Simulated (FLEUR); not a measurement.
**Magnetic state of Mn2As from several starts**

Wanted: the moments of Mn2As and the energy of each order that was tried.

Method: PBEsol; all-electron FLAPW, Dirac cores, scalar-relativistic bands, in FLEUR MaX-R8.1.

## Step 1: The starting structure

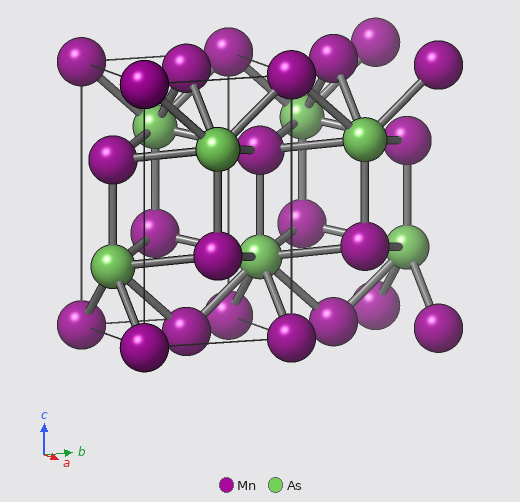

The starting structure, seen slightly off an axis (manganese purple, arsenic green). 1×2×1 cells are drawn. Some periodic images of atoms are drawn too.

As a file:

```xyz
6
Lattice="3.7690 0.0000 0.0000 0.0000 3.7690 0.0000 0.0000 0.0000 6.2780" Properties=species:S:1:pos:R:3 pbc="T T T"
Mn    0.0000    0.0000    0.0000
Mn    1.8845    1.8845    0.0000
Mn    1.8845    0.0000    4.2063
Mn    0.0000    1.8845    2.0717
As    1.8845    0.0000    1.6637
As    0.0000    1.8845    4.6143
```

## Step 2: Start 1: ferro ++++

The parallel start comes first: it shows whether parallel moments hold.

inpgen writes inp.xml from crystal.txt; cutoffs, mixing, functional, smearing and local orbitals are then set in the file. The k list default-1 (kpts.xml, not shown) is a Γ-centred 8×8×8 mesh; where the ranks do not divide the number of points, some are split in two of half the weight.

File inp.xml:

```
<?xml version="1.0" encoding="UTF-8" standalone="no"?>
<fleurInput fleurInputVersion="0.39">
   <comment>
      Mn2As
   </comment>
   <calculationSetup>
      <cutoffs Kmax="3.6" Gmax="10.8" GmaxXC="10.8" numbands="0"/>
      <scfLoop itmax="90" minDistance="0.00002" maxIterBroyd="15" imix="Anderson" alpha="0.05" precondParam="0.0" spinf="2.0" sdNocoIR="T"/>
      <coreElectrons ctail="T" frcor="F" kcrel="0" coretail_lmax="0"/>
      <xcFunctional name="PBEs" relativisticCorrections="F"/>
      <magnetism jspins="2"/>
      <soc l_soc="F" theta="0.0" phi="0.0" spav="F"/>
      <expertModes spex="0" secvar="F"/>
      <geometryOptimization l_f="F" forcealpha="1.0" forcemix="BFGS" epsdisp="0.00001" epsforce="0.00001"/>
      <ldaU l_linMix="F" mixParam="0.05" spinf="1.0"/>
   </calculationSetup>
   <cell>
      <bzIntegration valenceElectrons="90.0" mode="hist" fermiSmearingEnergy="0.00183747">
         <kPointListSelection listName="default-1"/>
         <xi:include xmlns:xi="http://www.w3.org/2001/XInclude" href="kpts.xml"> </xi:include>
      </bzIntegration>
      <xi:include xmlns:xi="http://www.w3.org/2001/XInclude" href="sym.xml"> </xi:include>
      <bulkLattice scale="1.0">
         <bravaisMatrix>
            <row-1>    7.1223777636173997     0.0000000000000000     0.0000000000000000</row-1>
            <row-2>    0.0000000000000000     7.1223777636173997     0.0000000000000000</row-2>
            <row-3>    0.0000000000000000     0.0000000000000000    11.8637006102387979</row-3>
         </bravaisMatrix>
      </bulkLattice>
   </cell>
   <atomSpecies>
      <species name="Manganese 3.501" element="Mn" atomicNumber="25">
         <mtSphere radius="2.32" gridPoints="767" logIncrement="0.016"/>
         <atomicCutoffs lmax="8" lnonsphr="6"/>
         <electronConfig flipSpins="F">
            <coreConfig>(1s1/2) (2s1/2) (2p1/2) (2p3/2)</coreConfig>
            <valenceConfig>(3s1/2) (3p1/2) (3p3/2) (4s1/2) (3d3/2) (3d5/2)</valenceConfig>
            <stateOccupation state="(3d3/2)" spinUp="1.2505" spinDown="0.7495"/>
            <stateOccupation state="(3d5/2)" spinUp="3.0" spinDown="0.0"/>
         </electronConfig>
         <energyParameters s="4" p="4" d="3" f="4"/>
         <lo type="SCLO" l="0" n="3" eDeriv="0"/>
         <lo type="SCLO" l="1" n="3" eDeriv="0"/>
      </species>
      <species name="Arsenic (As)" element="As" atomicNumber="33">
         <mtSphere radius="2.32" gridPoints="767" logIncrement="0.016"/>
         <atomicCutoffs lmax="8" lnonsphr="6"/>
         <electronConfig flipSpins="F">
            <coreConfig>(1s1/2) (2s1/2) (2p1/2) (2p3/2) (3s1/2) (3p1/2) (3p3/2)</coreConfig>
            <valenceConfig>(4s1/2) (3d3/2) (3d5/2) (4p1/2) (4p3/2)</valenceConfig>
            <stateOccupation state="(4p1/2)" spinUp="0.500000" spinDown="0.500000"/>
            <stateOccupation state="(4p3/2)" spinUp="1.000000" spinDown="1.000000"/>
         </electronConfig>
         <energyParameters s="4" p="4" d="3" f="4"/>
      </species>
   </atomSpecies>
   <atomGroups>
      <atomGroup species="Manganese 3.501">
         <relPos label="                   1">-1.000/4.000 -1.000/4.000 .0000000000</relPos>
         <relPos label="                   2">1.000/4.000 1.000/4.000 .0000000000</relPos>
         <force calculate="T" relaxXYZ="TTT"/>
      </atomGroup>
      <atomGroup species="Manganese 3.501">
         <relPos label="                   3">1.000/4.000 -1.000/4.000 -.3300000000</relPos>
         <relPos label="                   4">-1.000/4.000 1.000/4.000 .3300000000</relPos>
         <force calculate="T" relaxXYZ="TTT"/>
      </atomGroup>
      <atomGroup species="Arsenic (As)">
         <relPos label="                   5">1.000/4.000 -1.000/4.000 .2650000000</relPos>
         <relPos label="                   6">-1.000/4.000 1.000/4.000 -.2650000000</relPos>
         <force calculate="T" relaxXYZ="TTT"/>
      </atomGroup>
   </atomGroups>
   <output dos="F" band="F" slice="F">
      <bandDOS minEnergy="-.5*Htr" maxEnergy="0.5*Htr" sigma="0.015" storeEVData="T"/>
      <plotting iplot="0" polar="F">
         <plot TwoD="T" vec1="  1.0  0.0  0.0" vec2="  0.0  1.0  0.0" vec3="  0.0  0.0  1.0" zero="  0.0  0.0  0.0" file="plot"/>
      </plotting>
      <moessbauerParams electricFieldGradient="F" isomerShift="F" coreHyperfine="F" valenceHyperfine="F"/>
   </output>
</fleurInput>
```

File crystal.txt:

```
Mn2As
&input film=F cartesian=F /
3.76900000000  0.00000000000  0.00000000000
0.00000000000  3.76900000000  0.00000000000
0.00000000000  0.00000000000  6.27800000000
1.8897261246
1.0 1.0 1.0

6
25 0.00000000000  0.00000000000  0.00000000000 : 3.501
25 0.50000000000  0.50000000000  0.00000000000 : 3.501
25 0.50000000000  0.00000000000  0.67000000000 : 3.501
25 0.00000000000  0.50000000000  0.33000000000 : 3.501
33 0.50000000000  0.00000000000  0.26500000000
33 0.00000000000  0.50000000000  0.73500000000

&kpt div1=8 div2=8 div3=8 gamma=T /
```

On the command line:

```
$ OMP_NUM_THREADS=1 inpgen -f crystal.txt > inpgen.log  # inp.xml is then edited as shown
$ OMP_NUM_THREADS=1 mpirun -n 4 fleur_MPI > fleur.log
```

What it wrote:

```text
Welcome to FLEUR        (www.flapw.de)
      MaX-Release 8.1          (www.max-centre.eu)

 ========== k-point set info ==========
 Selected k-point list: default-1
 k-point list type: mesh
 0 x 0 x 0
 Number of k points: 76

 ------------Calculation Setup---------------------------
 Number of MPI-tasks      :            4
 Number of PE/node        :            4
 Number of OMP-threads    :            1
 k-points in parallel     :            4
 pe's per k-point         :            1
 No of k-point loops      :           19
 Eigenvalue solver        :       lapack
 Number of basis functions:          532
 Approximate size of matrices (H+S) per k-point:         0.004 GB
 --------------------------------------------------------
 Iteration:     1   Distance:      16.42571364 me/bohr^3
 Iteration:     2   Distance:      11.36009262 me/bohr^3
 Iteration:     3   Distance:      10.99315760 me/bohr^3
 Iteration:     4   Distance:       8.01337363 me/bohr^3
 Iteration:     5   Distance:       5.40107712 me/bohr^3
 Iteration:     6   Distance:       3.99443383 me/bohr^3
 Iteration:     7   Distance:       2.92889496 me/bohr^3
 Iteration:     8   Distance:       2.64266463 me/bohr^3
 Iteration:     9   Distance:       1.65752335 me/bohr^3
 Iteration:    10   Distance:       1.34876349 me/bohr^3
[... 13 iterations left out ...]
 Iteration:    24   Distance:       0.00230363 me/bohr^3
 Iteration:    25   Distance:       0.00099691 me/bohr^3
 Iteration:    26   Distance:       0.00050169 me/bohr^3
 Iteration:    27   Distance:       0.00045908 me/bohr^3
 Iteration:    28   Distance:       0.00016711 me/bohr^3
 Iteration:    29   Distance:       0.00005307 me/bohr^3
 Iteration:    30   Distance:       0.00005050 me/bohr^3
 Iteration:    31   Distance:       0.00004781 me/bohr^3
 Iteration:    32   Distance:       0.00002160 me/bohr^3
 Iteration:    33   Distance:       0.00000986 me/bohr^3

 ********************************************************************
 Run finished successfully
 Stop message:
   all done
 ********************************************************************

--- out.xml (last complete iteration) ---
<iteration numberForCurrentRun="   33" overallNumber="   33">
         [... left out ...]
         <bandgap value="0.0009544729" units="eV"/>
         <sumValenceSingleParticleEnergies value="-66.0560855793" units="Htr"/>
         <FermiEnergy value="0.3460591865" units="Htr"/>
         <valenceDensity>
            <mtCharges spin="1">
               <mtCharge atomType="1" total="7.9118511" s="1.1477541" p="3.1648804" d="3.5838408" f="0.0124394"/>
               <mtCharge atomType="2" total="8.4602082" s="1.1352268" p="3.1149635" d="4.2005902" f="0.0079002"/>
               <mtCharge atomType="3" total="6.6268294" s="0.6763329" p="0.9135204" d="5.0182025" f="0.0145488"/>
            </mtCharges>
            <mtCharges spin="2">
               <mtCharge atomType="1" total="5.9329225" s="1.1433746" p="3.1645645" d="1.6126168" f="0.0104340"/>
               <mtCharge atomType="2" total="5.1280686" s="1.1146167" p="3.1056187" d="0.8995674" f="0.0069899"/>
               <mtCharge atomType="3" total="6.7368977" s="0.6724816" p="1.0423380" d="5.0115044" f="0.0087983"/>
            </mtCharges>
            <spinDependentCharge spin="1" total="50.2953934" interstitial="4.2976160" mtSpheres="45.9977774"/>
            <spinDependentCharge spin="2" total="39.7046066" interstitial="4.1088291" mtSpheres="35.5957775"/>
            <totalCharge value="90.0000000000"/>
         </valenceDensity>
         [... left out ...]
         <allElectronCharges>
            <spinDependentCharge spin="1" total="88.2953934" interstitial="4.2978414" mtSpheres="83.9975520"/>
            <spinDependentCharge spin="2" total="77.7046066" interstitial="4.1090564" mtSpheres="73.5955502"/>
            <totalCharge value="165.9999999826"/>
         </allElectronCharges>
         <magneticMomentsInMTSpheres units="muBohr">
            <globalMagMoment atomType="1" vec="0.00000   0.00000   1.97893"/>
            <localMagMoment atomType="1" vec="0.00000   0.00000   1.97893"/>
            <globalMagMoment atomType="2" vec="0.00000   0.00000   3.33214"/>
            <localMagMoment atomType="2" vec="0.00000   0.00000   3.33214"/>
            <globalMagMoment atomType="3" vec="0.00000   0.00000  -0.11007"/>
            <localMagMoment atomType="3" vec="0.00000   0.00000  -0.11007"/>
         </magneticMomentsInMTSpheres>
         <moessbauerParams unitsHFF="kG" unitsIS="e/bohr^3" unitsEFG="Htr/bohr^2">
         </moessbauerParams>
         <totalEnergy value="    -9149.1739349144" units="Htr">
            <sumOfEigenvalues value="    -5286.0863432815">
               <coreElectrons value="-5220.0302577021"/>
               <valenceElectrons value="-66.0560855793"/>
            </sumOfEigenvalues>
            <densityCoulombPotentialIntegral value="-14109.6971758456"/>
            <densityEffectivePotentialIntegral value="-14593.7809410091"/>
            <chargeDenXCDenIntegral value="-369.3835539618"/>
            <FockExchangeEnergyValence value="0.0000000000"/>
            <FockExchangeEnergyCore value="0.0000000000"/>
            <atomTypeDependentContributions atomType="1">
               <electronNucleiInteractionDifferentMTs value="2760.7244566971"/>
               <MadelungTerm value="-19.7162781833"/>
            </atomTypeDependentContributions>
            <atomTypeDependentContributions atomType="2">
               <electronNucleiInteractionDifferentMTs value="2757.9562024846"/>
               <MadelungTerm value="-22.4266189695"/>
            </atomTypeDependentContributions>
            <atomTypeDependentContributions atomType="3">
               <electronNucleiInteractionDifferentMTs value="5440.1486179220"/>
               <MadelungTerm value="-31.6642165010"/>
            </atomTypeDependentContributions>
            <tkbTimesEntropy value="0.0013938315"/>
            <freeEnergy value="-9149.1753287459"/>
            <extrapolationTo0K value="-9149.1746318302"/>
         </totalEnergy>
         <densityConvergence units="me/bohr^3">
            <chargeDensity spin="1" distance="0.0000068191"/>
            <chargeDensity spin="2" distance="0.0000058341"/>
            <overallChargeDensity distance="0.0000079970"/>
            <spinDensity distance="0.0000098551"/>
         </densityConvergence>
      </iteration>
```

Run time: 2.5 min. Hardware: 4 MPI ranks of Arm Neoverse V1, shared host; peak memory 0.31 GiB.

Spin moment in the muffin-tin sphere by atom:

```csv
atom,spin moment in the muffin-tin sphere (μB)
Mn1,1.98
Mn2,1.98
Mn3,3.33
Mn4,3.33
As5,-0.11
As6,-0.11
```

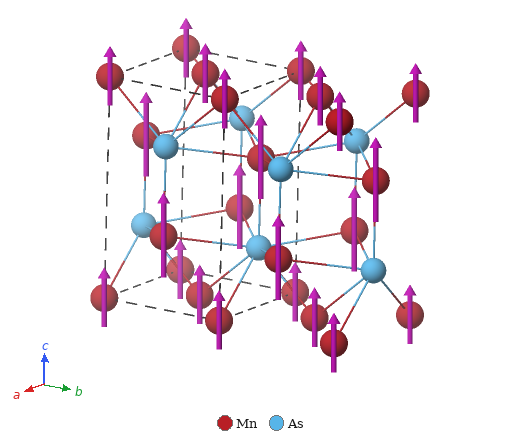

Spin moment in the muffin-tin sphere as arrows, the longest 3.33 μB. Up and down stand for the sign. Arrows give size and sign along the axis of quantisation, drawn up and down the page. 1×2×1 cells are drawn. Some periodic images of atoms are drawn too.

This step gave:

```
free energy                                                       : -248961.7437 eV
program's band gap on this mesh (in a metal only a level spacing) : 9.54e-4 eV
magnetization                                                     : 10.59 μB
final state                                                       : ferromagnetic, with opposed induced moments
```

After 33 cycles the largest moment stands at 3.33 μB.

## Step 3: Run 2 (antiferro ++--)

Another pattern of signs weighs the neighbour shells otherwise.

inp.xml, as its differences from that of step 2:

```diff
@@ -44,2 +44,15 @@
       </species>
+      <species name="Manganese -3.501" element="Mn" atomicNumber="25">
+         <mtSphere radius="2.32" gridPoints="767" logIncrement="0.016"/>
+         <atomicCutoffs lmax="8" lnonsphr="6"/>
+         <electronConfig flipSpins="F">
+            <coreConfig>(1s1/2) (2s1/2) (2p1/2) (2p3/2)</coreConfig>
+            <valenceConfig>(3s1/2) (3p1/2) (3p3/2) (4s1/2) (3d3/2) (3d5/2)</valenceConfig>
+            <stateOccupation state="(3d3/2)" spinUp="0.7495" spinDown="1.2505"/>
+            <stateOccupation state="(3d5/2)" spinUp="0.0" spinDown="3.0"/>
+         </electronConfig>
+         <energyParameters s="4" p="4" d="3" f="4"/>
+         <lo type="SCLO" l="0" n="3" eDeriv="0"/>
+         <lo type="SCLO" l="1" n="3" eDeriv="0"/>
+      </species>
       <species name="Arsenic (As)" element="As" atomicNumber="33">
@@ -62,3 +75,3 @@
       </atomGroup>
-      <atomGroup species="Manganese 3.501">
+      <atomGroup species="Manganese -3.501">
          <relPos label="                   3">1.000/4.000 -1.000/4.000 -.3300000000</relPos>
```

crystal.txt, as its differences from that of step 2:

```diff
@@ -11,4 +11,4 @@
 25 0.50000000000  0.50000000000  0.00000000000 : 3.501
-25 0.50000000000  0.00000000000  0.67000000000 : 3.501
-25 0.00000000000  0.50000000000  0.33000000000 : 3.501
+25 0.50000000000  0.00000000000  0.67000000000 : -3.501
+25 0.00000000000  0.50000000000  0.33000000000 : -3.501
 33 0.50000000000  0.00000000000  0.26500000000
```

What it wrote:

```text
[banner, memory and clock lines left out]
Welcome to FLEUR        (www.flapw.de)
      MaX-Release 8.1          (www.max-centre.eu)

 ========== k-point set info ==========
 Selected k-point list: default-1
 k-point list type: mesh
 0 x 0 x 0
 Number of k points: 76

 ------------Calculation Setup---------------------------
 Number of PE/node        :            4
 Number of OMP-threads    :            1
 k-points in parallel     :            4
 pe's per k-point         :            1
 No of k-point loops      :           19
 Eigenvalue solver        :       lapack
 Number of basis functions:          532
 Approximate size of matrices (H+S) per k-point:         0.004 GB
 Iteration:     1   Distance:      16.42470486 me/bohr^3
 Iteration:     2   Distance:      11.21102899 me/bohr^3
 Iteration:     3   Distance:      10.82651796 me/bohr^3
 Iteration:     4   Distance:       6.76977940 me/bohr^3
 Iteration:     5   Distance:       5.51406710 me/bohr^3
 Iteration:     6   Distance:       3.60100453 me/bohr^3
 Iteration:     7   Distance:       3.22999590 me/bohr^3
 Iteration:     8   Distance:       2.30416310 me/bohr^3
 Iteration:     9   Distance:       1.95369988 me/bohr^3
 Iteration:    10   Distance:       0.96733670 me/bohr^3
 Iteration:    11   Distance:       0.93047422 me/bohr^3
 Iteration:    12   Distance:       0.46713917 me/bohr^3
 Iteration:    13   Distance:       0.41804435 me/bohr^3
 Iteration:    14   Distance:       0.17960950 me/bohr^3
 Iteration:    15   Distance:       0.08791578 me/bohr^3
 Iteration:    16   Distance:       0.08796335 me/bohr^3
 Iteration:    17   Distance:       0.08521853 me/bohr^3
 Iteration:    18   Distance:       0.06679026 me/bohr^3
 Iteration:    19   Distance:       0.02186744 me/bohr^3
 Iteration:    20   Distance:       0.00867011 me/bohr^3
 Iteration:    21   Distance:       0.00563191 me/bohr^3
 Iteration:    22   Distance:       0.00457033 me/bohr^3
 Iteration:    23   Distance:       0.00225202 me/bohr^3
 Iteration:    24   Distance:       0.00109130 me/bohr^3
 Iteration:    25   Distance:       0.00054434 me/bohr^3
 Iteration:    26   Distance:       0.00010898 me/bohr^3
 Iteration:    27   Distance:       0.00004812 me/bohr^3
 Iteration:    28   Distance:       0.00001850 me/bohr^3

 ********************************************************************
 Run finished successfully
 Stop message:
   all done
 ********************************************************************

--- out.xml (last complete iteration) ---
<iteration numberForCurrentRun="   28" overallNumber="   28">
         [... left out ...]
         <bandgap value="0.0045830286" units="eV"/>
         <sumValenceSingleParticleEnergies value="-66.1181110208" units="Htr"/>
         <FermiEnergy value="0.3447763481" units="Htr"/>
         <valenceDensity>
            <mtCharges spin="1">
               <mtCharge atomType="1" total="8.0509098" s="1.1550158" p="3.1757779" d="3.7061666" f="0.0114759"/>
               <mtCharge atomType="2" total="5.0044854" s="1.1053009" p="3.1026282" d="0.7872134" f="0.0077846"/>
               <mtCharge atomType="3" total="6.6864438" s="0.6661283" p="0.9914752" d="5.0146634" f="0.0111493"/>
            </mtCharges>
            <mtCharges spin="2">
               <mtCharge atomType="1" total="5.7862601" s="1.1380054" p="3.1564660" d="1.4776727" f="0.0115807"/>
               <mtCharge atomType="2" total="8.5582268" s="1.1502537" p="3.1284833" d="4.2707751" f="0.0074224"/>
               <mtCharge atomType="3" total="6.7091356" s="0.6773517" p="1.0032700" d="5.0147022" f="0.0109026"/>
            </mtCharges>
            <spinDependentCharge spin="1" total="43.6182573" interstitial="4.1345794" mtSpheres="39.4836779"/>
            <spinDependentCharge spin="2" total="46.3817427" interstitial="4.2744976" mtSpheres="42.1072451"/>
            <totalCharge value="90.0000000000"/>
         </valenceDensity>
         [... left out ...]
         <magneticMomentsInMTSpheres units="muBohr">
            <globalMagMoment atomType="1" vec="0.00000   0.00000   2.26465"/>
            <localMagMoment atomType="1" vec="0.00000   0.00000   2.26465"/>
            <globalMagMoment atomType="2" vec="0.00000   0.00000  -3.55374"/>
            <localMagMoment atomType="2" vec="0.00000   0.00000  -3.55374"/>
            <globalMagMoment atomType="3" vec="0.00000   0.00000  -0.02269"/>
            <localMagMoment atomType="3" vec="0.00000   0.00000  -0.02269"/>
         </magneticMomentsInMTSpheres>
         [... left out ...]
         <totalEnergy value="    -9149.1900212763" units="Htr">
            <sumOfEigenvalues value="    -5285.9740859009">
               <coreElectrons value="-5219.8559748800"/>
               <valenceElectrons value="-66.1181110208"/>
            </sumOfEigenvalues>
            <densityCoulombPotentialIntegral value="-14109.7035945805"/>
            <densityEffectivePotentialIntegral value="-14593.8524977104"/>
            <chargeDenXCDenIntegral value="-369.4320332771"/>
            <FockExchangeEnergyValence value="0.0000000000"/>
            <FockExchangeEnergyCore value="0.0000000000"/>
         [... left out ...]
            <tkbTimesEntropy value="0.0010652985"/>
            <freeEnergy value="-9149.1910865748"/>
            <extrapolationTo0K value="-9149.1905539256"/>
         </totalEnergy>
         <densityConvergence units="me/bohr^3">
            <chargeDensity spin="1" distance="0.0000129185"/>
            <chargeDensity spin="2" distance="0.0000120489"/>
            <overallChargeDensity distance="0.0000185034"/>
            <spinDensity distance="0.0000167853"/>
         </densityConvergence>
      </iteration>
```

Wall time 2.1 min (4 MPI ranks); peak memory 0.31 GiB; 8.6 min of CPU time.

Spin moment in the muffin-tin sphere by atom:

```csv
atom,spin moment in the muffin-tin sphere (μB)
Mn1,2.26
Mn2,2.26
Mn3,-3.55
Mn4,-3.55
As5,-0.02
As6,-0.02
```

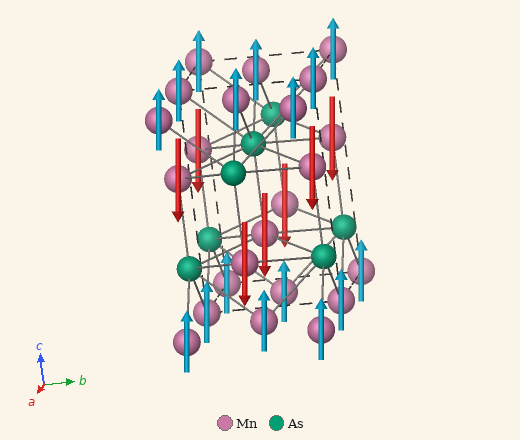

Spin moment in the muffin-tin sphere as arrows, the longest 3.55 μB. Up and down stand for the sign. Arrows give size and sign along the axis of quantisation, drawn up and down the page. The two directions have two colours. 2×1×1 cells are drawn. Some periodic images of atoms are drawn too.

Read from the output:

- free energy: -248962.1725 eV
- program's band gap on this mesh (in a metal only a level spacing): 0.004583 eV
- magnetization: -2.764 μB
- final state: ferrimagnetic

It lies 107 meV a seeded atom under the first start, and its largest moment is 3.55 μB against 3.33 μB.

[end of part 1 of 2]

[Logs and program files are shortened in this print: banners, set-up blocks, solver, clock and traceback lines can be left out without a mark of their own.]

[Logs are printed without paths, hosts, clocks, repeated set-up lines and the standing remarks that a program may print on its own settings, such as how far it seeks lower states.]

[Hosts, paths, dates, database ids (printed as entryN), source tags and the programs' standing remarks are cut or masked in the printed files.]

[Where a cell is said to come from a database of computed structures, the database is the Materials Project.]
